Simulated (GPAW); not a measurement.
# Mg2Si (Fm-3m): changed settings of a GW run in GPAW

A base run on Mg2Si (Fm-3m), then changed inputs.

Method: PBE and many-body steps on it, plane waves, in GPAW 26.7.0.

### 1. The structure

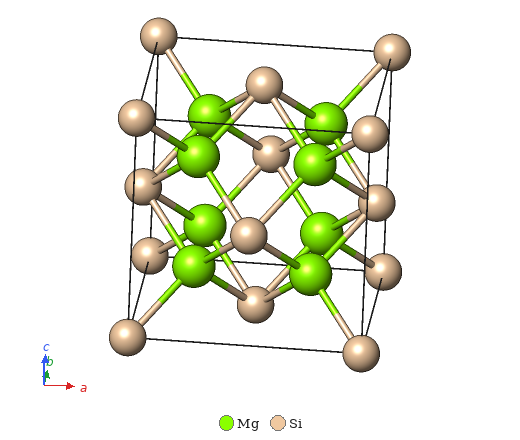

The starting structure, seen slightly off an axis (magnesium green, silicon light orange). This picture shows the conventional cell, with its axes. Some periodic images of atoms are drawn too.

Structure file:

```xyz
3
Lattice="0.0000 3.1750 3.1750 3.1750 0.0000 3.1750 3.1750 3.1750 0.0000" Properties=species:S:1:pos:R:3 pbc="T T T"
Mg    1.5875    1.5875    1.5875
Mg    4.7625    4.7625    4.7625
Si    0.0000    0.0000    0.0000
```

The cell and positions come from the Crystallography Open Database and are kept as given unless a step says otherwise.

### 2. Base

This step: GPAW 26.7.0; G0W0 on PBE, plane waves, PAW.

G0W0 replaces the xc potential by the self-energy, built once from these orbitals. Only a window of levels is corrected, while the sums run over the empty bands that the input names.

run.py

```python
import json
import numpy as np
from gpaw.mpi import world
from gpaw.response.g0w0 import G0W0

gw = G0W0('full.gpw',
    filename='gw',
    kpts=[0, 5],
    bands=(10, 14),
    ecut=150,
    nbands=267,
    integrate_gamma='WS',
    ppa=True)
gw.calculate()
res = {mode: {k: v for k, v in r.items() if k != 'sigma_eskwn'}
       for mode, r in gw.all_results.items()}

if world.rank == 0:
    with open('result.json', 'w') as f:
        json.dump(res, f, default=lambda x: x.tolist())
```

Started as:

```
mpirun -n 4 gpaw python run.py
```

Numbers of over 12 decimals in the logs are rounded to 6 here.

Output:

```text
Using integrator: PointIntegrator
FrequencyGridDescriptor(from 0.000+0.000j to 0.000+27.211j eV, 2 points)
Nonperiodic BCs:  [False False False]
Using integrator: PointIntegrator
FrequencyGridDescriptor(from 0.000+0.000j to 0.000+27.211j eV, 2 points)
Nonperiodic BCs:  [False False False]
  ___  _ _ _
 |   || | | |
 | | || | | |
 |__ ||_____|
 |___|

BZ k-points: Symmetries present (total): 48

  [... matrices ...]
64 k-points: 4 x 4 x 4 Monkhorst-Pack grid + [1/8,1/8,1/8]
8 k-points in the irreducible part of the Brillouin zone
       k-points in crystal coordinates                weights
   0:     0.00000000    0.00000000    0.00000000          1/64
   1:     0.25000000    0.25000000    0.00000000          6/64
   2:     0.25000000    0.25000000    0.25000000          8/64
   3:     0.50000000    0.25000000   -0.25000000          6/64
   4:     0.50000000    0.25000000    0.25000000         12/64
   5:     0.50000000    0.50000000    0.00000000          3/64
   6:     0.50000000    0.50000000    0.25000000         24/64
   7:     0.50000000    0.50000000    0.50000000          4/64

Distributing spins, k-points and bands (1 x 2 x 4) over 4 processes
Number of blocks: 1

Quasi particle states:
k-points (IBZ indices): [0, 5]
Band range: (10, 14)
  [... matrices ...]
Computational parameters:
Plane wave cut-off: 150 eV
Number of bands: 267
Coulomb cutoff: None
Broadening: 0.1 eV

fxc modes: GW
Kernel: RPA
Using Godby-Needs plasmon-pole approximation:
  Fitting energy: i*E0, E0 = 1.000 Hartree
Summing all q:

Calculating screened Coulomb potential
No Coulomb truncation
FrequencyGridDescriptor(from 0.000+0.000j to 0.000+27.211j eV, 2 points)
Removing empty qpoint cache files...

Calculating chi0 body with:
    Ground state adapter containing:
    Number of spins: 1
    Number of kpoints: 64
    Number of irreducible kpoints: 8
    Number of completely occupied states: 12
    Number of partially occupied states: 12
    Occupied states memory: 2.53125 M / cpu

    Linear response parametrization:
    q_c: [0.0, 0.0, 0.0]
    Number of frequency points: 2
    Planewave cutoff: 150.0
    Number of bands: 267
    Number of planewaves: 283
    Broadening (eta): 1e-06
    comm.size: 4
    kncomm.size: 4
    blockcomm.size: 1

    Memory estimate of potentially large arrays:
        chi0_wGG: 2.444122 M / cpu
Integrating chi0 body.

Symmetries of q_c:
    Direct symmetries (Uq -> q): 48
    Indirect symmetries (TUq -> q): 0
In total 48 allowed symmetries.

  [... matrices ...]
8 groups of equivalent kpoints. 87.5% reduction.

Integral kind: response function
Integrating chi0 head and wings.

Symmetries of q_c:
    Direct symmetries (Uq -> q): 48
    Indirect symmetries (TUq -> q): 0
In total 48 allowed symmetries.

  [... matrices ...]
8 groups of equivalent kpoints. 87.5% reduction.

Integral kind: response function wings

Calculating chi0 body with:
    Ground state adapter containing:
    Number of spins: 1
    Number of kpoints: 64
    Number of irreducible kpoints: 8
    Number of completely occupied states: 12
    Number of partially occupied states: 12
    Occupied states memory: 2.53125 M / cpu

    Linear response parametrization:
[... the further q-points ...]

Results:
f:      Occupation numbers
eps:     KS-eigenvalues [eV]
vxc:     KS vxc [eV]
exx:     Exact exchange [eV]
sigma:   Self-energies [eV]
dsigma:  Self-energy derivatives
Z:       Renormalization factors
qp:      QP-energies [eV]

k-point 0 (0): (0.000, 0.000, 0.000)                GW
band       f     eps     vxc     exx   sigma  dsigma       Z      qp
                                                                   GW
  10   1.000   4.109 -11.334 -12.532   0.443  -0.322   0.757   3.537
  11   1.000   4.109 -11.334 -12.532   0.443  -0.322   0.757   3.538
  12   0.000   5.991 -11.117  -7.024  -4.153  -0.303   0.767   5.946
  13   0.000   6.677  -9.855  -5.880  -3.974  -0.321   0.757   6.678

k-point 1 (5): (0.500, 0.500, 0.000)                GW
band       f     eps     vxc     exx   sigma  dsigma       Z      qp
                                                                   GW
  10   1.000   2.166 -10.687 -12.832   1.299  -0.342   0.745   1.537
  11   1.000   2.166 -10.687 -12.832   1.299  -0.342   0.745   1.537
  12   0.000   4.313  -8.128  -4.841  -3.511  -0.284   0.779   4.139
  13   0.000   4.524  -9.799  -6.324  -3.506  -0.295   0.772   4.500
```

Elapsed: 2.9 min, on 4 MPI ranks of Arm Neoverse N1, shared host; peak memory 1.4 GiB; 12 min of CPU time.

This step gave:

```
G0W0 gap on the points computed              : 0.6013 eV
least direct G0W0 gap on the computed points : 2.408 eV
Z at the valence top                         : 0.7567
Z at the conduction bottom                   : 0.7789
starting gap on the mesh                     : 0.2040 eV
k of the valence top                         : 0, 0, 0
k of the conduction bottom                   : 0.5, 0.5, 0
```

The gap on the mesh goes from 0.20 eV to 0.60 eV, a correction of +0.40 eV.

### 3. Fit frequency of the plasmon pole

run.py: that of step 2 with these lines changed.

```diff
@@ -12,3 +12,4 @@
     integrate_gamma='WS',
-    ppa=True)
+    ppa=True,
+    E0=5.0)
 gw.calculate()
```

Started as:

```
mpirun -n 4 gpaw python run.py
```

Output:

```text
Using integrator: PointIntegrator
FrequencyGridDescriptor(from 0.000+0.000j to 0.000+5.000j eV, 2 points)
Nonperiodic BCs:  [False False False]
Using integrator: PointIntegrator
FrequencyGridDescriptor(from 0.000+0.000j to 0.000+5.000j eV, 2 points)
Nonperiodic BCs:  [False False False]
  ___  _ _ _
 |   || | | |
 | | || | | |
 |__ ||_____|
 |___|

BZ k-points: Symmetries present (total): 48

  [... matrices ...]
64 k-points: 4 x 4 x 4 Monkhorst-Pack grid + [1/8,1/8,1/8]
8 k-points in the irreducible part of the Brillouin zone
       k-points in crystal coordinates                weights
   0:     0.00000000    0.00000000    0.00000000          1/64
   1:     0.25000000    0.25000000    0.00000000          6/64
   2:     0.25000000    0.25000000    0.25000000          8/64
[...]
6:     0.50000000    0.50000000    0.25000000         24/64
   7:     0.50000000    0.50000000    0.50000000          4/64

Distributing spins, k-points and bands (1 x 2 x 4) over 4 processes
Number of blocks: 1

Quasi particle states:
k-points (IBZ indices): [0, 5]
Band range: (10, 14)
  [... matrices ...]
Computational parameters:
Plane wave cut-off: 150 eV
Number of bands: 267
Coulomb cutoff: None
Broadening: 0.1 eV

fxc modes: GW
Kernel: RPA
Using Godby-Needs plasmon-pole approximation:
  Fitting energy: i*E0, E0 = 0.184 Hartree
Summing all q:

Calculating screened Coulomb potential
No Coulomb truncation
FrequencyGridDescriptor(from 0.000+0.000j to 0.000+5.000j eV, 2 points)
Removing empty qpoint cache files...

Calculating chi0 body with:
    Ground state adapter containing:
    Number of spins: 1
    Number of kpoints: 64
    Number of irreducible kpoints: 8
    Number of completely occupied states: 12
    Number of partially occupied states: 12
[...]
Number of frequency points: 2
    Planewave cutoff: 150.0
    Number of bands: 267
    Number of planewaves: 283
    Broadening (eta): 1e-06
    comm.size: 4
    kncomm.size: 4
    blockcomm.size: 1

    Memory estimate of potentially large arrays:
        chi0_wGG: 2.444122 M / cpu
Integrating chi0 body.

Symmetries of q_c:
    Direct symmetries (Uq -> q): 48
    Indirect symmetries (TUq -> q): 0
In total 48 allowed symmetries.

  [... matrices ...]
8 groups of equivalent kpoints. 87.5% reduction.

Integral kind: response function
Integrating chi0 head and wings.

Symmetries of q_c:
    Direct symmetries (Uq -> q): 48
    Indirect symmetries (TUq -> q): 0
In total 48 allowed symmetries.

  [... matrices ...]
8 groups of equivalent kpoints. 87.5% reduction.

Integral kind: response function wings

Calculating chi0 body with:
    Ground state adapter containing:
    Number of spins: 1
    Number of kpoints: 64
    Number of irreducible kpoints: 8
    Number of completely occupied states: 12
    Number of partially occupied states: 12
    Occupied states memory: 2.53125 M / cpu

    Linear response parametrization:
[... the further q-points ...]

Results:
f:      Occupation numbers
eps:     KS-eigenvalues [eV]
vxc:     KS vxc [eV]
exx:     Exact exchange [eV]
sigma:   Self-energies [eV]
dsigma:  Self-energy derivatives
Z:       Renormalization factors
qp:      QP-energies [eV]

k-point 0 (0): (0.000, 0.000, 0.000)                GW
band       f     eps     vxc     exx   sigma  dsigma       Z      qp
                                                                   GW
  10   1.000   4.109 -11.334 -12.532   0.789  -0.368   0.731   3.810
  11   1.000   4.109 -11.334 -12.532   0.789  -0.368   0.731   3.810
  12   0.000   5.991 -11.117  -7.024  -3.851  -0.349   0.741   6.171
[...]
k-point 1 (5): (0.500, 0.500, 0.000)                GW
band       f     eps     vxc     exx   sigma  dsigma       Z      qp
                                                                   GW
[...]
12   0.000   4.313  -8.128  -4.841  -3.200  -0.325   0.755   4.379
  13   0.000   4.524  -9.799  -6.324  -3.178  -0.337   0.748   4.746
```

It took 2.9 min on 4 MPI ranks; peak memory 1.3 GiB.

This step gave:

* G0W0 gap on the points computed: 0.5687 eV
* least direct G0W0 gap on the computed points: 2.361 eV
* Z at the valence top: 0.7309
* Z at the conduction bottom: 0.7547
* starting gap on the mesh: 0.2040 eV
* k of the valence top: 0, 0, 0
* k of the conduction bottom: 0.5, 0.5, 0

Against G0W0 in GPAW (4×4×4 mesh, 267 bands, screening to 150 eV, Godby-Needs plasmon pole), the gap moves by −0.033 eV.

### 4. Treatment of q = 0

run.py: that of step 3 with these lines changed.

```diff
@@ -11,5 +11,4 @@
     nbands=267,
-    integrate_gamma='WS',
-    ppa=True,
-    E0=5.0)
+    integrate_gamma='1BZ',
+    ppa=True)
 gw.calculate()
```

Started as:

```
mpirun -n 4 gpaw python run.py
```

Output:

```text
Using integrator: PointIntegrator
FrequencyGridDescriptor(from 0.000+0.000j to 0.000+27.211j eV, 2 points)
Nonperiodic BCs:  [False False False]
Using integrator: PointIntegrator
FrequencyGridDescriptor(from 0.000+0.000j to 0.000+27.211j eV, 2 points)
Nonperiodic BCs:  [False False False]
  ___  _ _ _
 |   || | | |
 | | || | | |
 |__ ||_____|
 |___|

BZ k-points: Symmetries present (total): 48

  [... matrices ...]
64 k-points: 4 x 4 x 4 Monkhorst-Pack grid + [1/8,1/8,1/8]
8 k-points in the irreducible part of the Brillouin zone
[...]
GW
  10   1.000   4.109 -11.334 -12.532   0.404  -0.320   0.758   3.507
  11   1.000   4.109 -11.334 -12.532   0.402  -0.320   0.758   3.506
  12   0.000   5.991 -11.117  -7.024  -4.153  -0.301   0.768   5.946
[...]
k-point 1 (5): (0.500, 0.500, 0.000)                GW
band       f     eps     vxc     exx   sigma  dsigma       Z      qp
                                                                   GW
[...]
12   0.000   4.313  -8.128  -4.841  -3.491  -0.282   0.780   4.154
  13   0.000   4.524  -9.799  -6.324  -3.482  -0.293   0.774   4.518
```

It took 7.6 min on 4 MPI ranks; peak memory 1.4 GiB; 31 min of CPU time.

Numbers from this step:

```
G0W0 gap on the points computed              : 0.6469 eV
least direct G0W0 gap on the computed points : 2.438 eV
starting gap on the mesh                     : 0.2040 eV
k of the valence top                         : 0, 0, 0
k of the conduction bottom                   : 0.5, 0.5, 0
```

Against G0W0 in GPAW (4×4×4 mesh, 267 bands, screening to 150 eV, Godby-Needs plasmon pole), the gap moves by +0.046 eV.

### 5. Fewer bands

run.py: that of step 4 with these lines changed.

```diff
@@ -10,4 +10,4 @@
     ecut=150,
-    nbands=267,
-    integrate_gamma='1BZ',
+    nbands=32,
+    integrate_gamma='WS',
     ppa=True)
```

Started as:

```
mpirun -n 4 gpaw python run.py
```

Output:

```text
Using integrator: PointIntegrator
FrequencyGridDescriptor(from 0.000+0.000j to 0.000+27.211j eV, 2 points)
Nonperiodic BCs:  [False False False]
Using integrator: PointIntegrator
FrequencyGridDescriptor(from 0.000+0.000j to 0.000+27.211j eV, 2 points)
Nonperiodic BCs:  [False False False]
  ___  _ _ _
 |   || | | |
 | | || | | |
 |__ ||_____|
 |___|

BZ k-points: Symmetries present (total): 48

  [... matrices ...]
64 k-points: 4 x 4 x 4 Monkhorst-Pack grid + [1/8,1/8,1/8]
8 k-points in the irreducible part of the Brillouin zone
       k-points in crystal coordinates                weights
   0:     0.00000000    0.00000000    0.00000000          1/64
   1:     0.25000000    0.25000000    0.00000000          6/64
   2:     0.25000000    0.25000000    0.25000000          8/64
[...]
6:     0.50000000    0.50000000    0.25000000         24/64
   7:     0.50000000    0.50000000    0.50000000          4/64

Distributing spins, k-points and bands (1 x 2 x 4) over 4 processes
Number of blocks: 1

Quasi particle states:
k-points (IBZ indices): [0, 5]
Band range: (10, 14)
  [... matrices ...]
Computational parameters:
Plane wave cut-off: 150 eV
Number of bands: 32
Coulomb cutoff: None
Broadening: 0.1 eV

fxc modes: GW
Kernel: RPA
Using Godby-Needs plasmon-pole approximation:
  Fitting energy: i*E0, E0 = 1.000 Hartree
Summing all q:

Calculating screened Coulomb potential
No Coulomb truncation
FrequencyGridDescriptor(from 0.000+0.000j to 0.000+27.211j eV, 2 points)
Removing empty qpoint cache files...

Calculating chi0 body with:
    Ground state adapter containing:
    Number of spins: 1
    Number of kpoints: 64
    Number of irreducible kpoints: 8
    Number of completely occupied states: 12
    Number of partially occupied states: 12
[...]
Number of frequency points: 2
    Planewave cutoff: 150.0
    Number of bands: 32
    Number of planewaves: 283
    Broadening (eta): 1e-06
    comm.size: 4
    kncomm.size: 4
    blockcomm.size: 1

    Memory estimate of potentially large arrays:
        chi0_wGG: 2.444122 M / cpu
Integrating chi0 body.

Symmetries of q_c:
    Direct symmetries (Uq -> q): 48
    Indirect symmetries (TUq -> q): 0
In total 48 allowed symmetries.

  [... matrices ...]
8 groups of equivalent kpoints. 87.5% reduction.

Integral kind: response function
Integrating chi0 head and wings.

Symmetries of q_c:
    Direct symmetries (Uq -> q): 48
    Indirect symmetries (TUq -> q): 0
In total 48 allowed symmetries.

  [... matrices ...]
8 groups of equivalent kpoints. 87.5% reduction.

Integral kind: response function wings

Calculating chi0 body with:
    Ground state adapter containing:
    Number of spins: 1
    Number of kpoints: 64
    Number of irreducible kpoints: 8
    Number of completely occupied states: 12
    Number of partially occupied states: 12
    Occupied states memory: 2.53125 M / cpu

    Linear response parametrization:
[... the further q-points ...]

Results:
f:      Occupation numbers
eps:     KS-eigenvalues [eV]
vxc:     KS vxc [eV]
exx:     Exact exchange [eV]
sigma:   Self-energies [eV]
dsigma:  Self-energy derivatives
Z:       Renormalization factors
qp:      QP-energies [eV]

k-point 0 (0): (0.000, 0.000, 0.000)                GW
band       f     eps     vxc     exx   sigma  dsigma       Z      qp
                                                                   GW
  10   1.000   4.109 -11.334 -12.532   1.390  -0.316   0.760   4.254
  11   1.000   4.109 -11.334 -12.532   1.390  -0.316   0.760   4.254
  12   0.000   5.991 -11.117  -7.024  -3.305  -0.299   0.770   6.599
[...]
k-point 1 (5): (0.500, 0.500, 0.000)                GW
band       f     eps     vxc     exx   sigma  dsigma       Z      qp
                                                                   GW
[...]
12   0.000   4.313  -8.128  -4.841  -2.872  -0.281   0.781   4.637
  13   0.000   4.524  -9.799  -6.324  -2.734  -0.291   0.774   5.097
```

It took 32 s on 4 MPI ranks; peak memory 1 GiB; 2.1 min of CPU time.

Numbers from this step:

```yaml
g0w0_gap_on_the_points_computed: 0.3827 eV
least_direct_g0w0_gap_on_the_computed_points: 2.344 eV
z_at_the_valence_top: 0.7597
z_at_the_conduction_bottom: 0.7805
starting_gap_on_the_mesh: 0.2040 eV
k_of_the_valence_top: 0, 0, 0
k_of_the_conduction_bottom: 0.5, 0.5, 0
```

(Continued in part 2 of 2.)

[Paths, hosts, dates, memory and timing lines, banners, echoed tables and standing remarks are left out of the program output.]

[Logs are printed without paths, hosts, clocks, repeated set-up lines and the standing remarks that a program may print on its own settings, such as how far it seeks lower states.]

[Runs of the session that timed out or met a known fault of the program may be left out.]

[Hosts, paths, dates, database ids (printed as entryN), source tags and the programs' standing remarks are cut or masked in the printed files.]
